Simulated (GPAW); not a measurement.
SnO (Romarchite), treated twice.

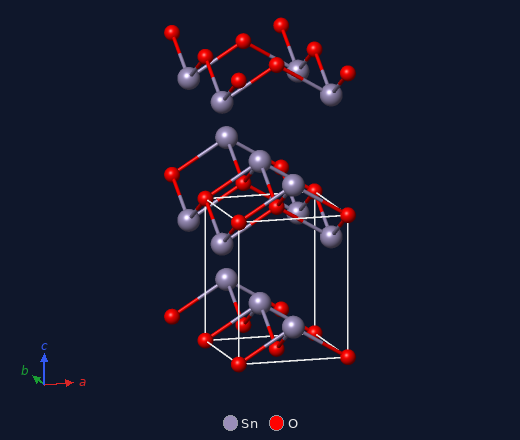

The structure (tin purple, oxygen red). 1×2×2 cells are drawn. Some periodic images of atoms are drawn too.

```cif
data_structure
_symmetry_space_group_name_H-M 'P 1'
_symmetry_Int_Tables_number 1
_cell_length_a 3.7986
_cell_length_b 3.7986
_cell_length_c 4.8408
_cell_angle_alpha 90.000
_cell_angle_beta 90.000
_cell_angle_gamma 90.000
_cell_volume 69.85
loop_
_atom_site_label
_atom_site_type_symbol
_atom_site_fract_x
_atom_site_fract_y
_atom_site_fract_z
_atom_site_occupancy
Sn1 Sn 0.50000 0.00000 0.23690 1
Sn2 Sn 0.00000 0.50000 0.76310 1
O3 O 0.00000 0.00000 0.00000 1
O4 O 0.50000 0.50000 0.00000 1
```

The cell and positions come from the Crystallography Open Database and are kept as given unless a step says otherwise.

The first (GPAW, G0W0 on LDA, PAW, 4×4×4 mesh, 221 bands, screening to 125 eV, Godby-Needs plasmon pole) moved the gap on the mesh from 0.15 eV to 0.23 eV.

**Question.** What gap does the second give (GPAW, G0W0 on LDA, PAW, 4×4×4 mesh, 221 bands, screening to 125 eV, full frequency, Hilbert transform)?

0.29 eV, that is +0.06 eV from the first. These two treatments agree here; that need not hold for other pole counts or grids.

These stock PAW sets were not made for GW.

In the G0W0 run levels were corrected at 2 k points alone, so a gap called «on the mesh» is the least over those, and an edge elsewhere would be missed.

Measured cost of this study's runs, whether or not they are used above (GPAW, LDA, SnO, 4 atoms, k-mesh 4×4×4, cutoff 600 eV), all on 8 MPI ranks of Intel Xeon Platinum 8259CL at 2.50GHz (Skylake/Cascade Lake), shared host:

| run | bands | screening cutoff | frequencies | wall time |
| --- | --- | --- | --- | --- |
| states at fixed density | 231 | – | – | 36 s |
| G0W0 | 221 | 125 eV | plasmon pole | 2.6 min |
| G0W0 | 221 | 125 eV | full frequency | 4.2 min |

Each time is that of one step. Some steps read the files of earlier runs, which need not all be listed here.

[Paths, hosts, dates, memory and timing lines, banners, echoed tables and standing remarks are left out of the program output.]

[Logs are printed without paths, hosts, clocks, repeated set-up lines and the standing remarks that a program may print on its own settings, such as how far it seeks lower states.]

[Runs of the session that timed out or met a known fault of the program may be left out.]

[Hosts, paths, dates, database ids (printed as entryN), source tags and the programs' standing remarks are cut or masked in the printed files.]
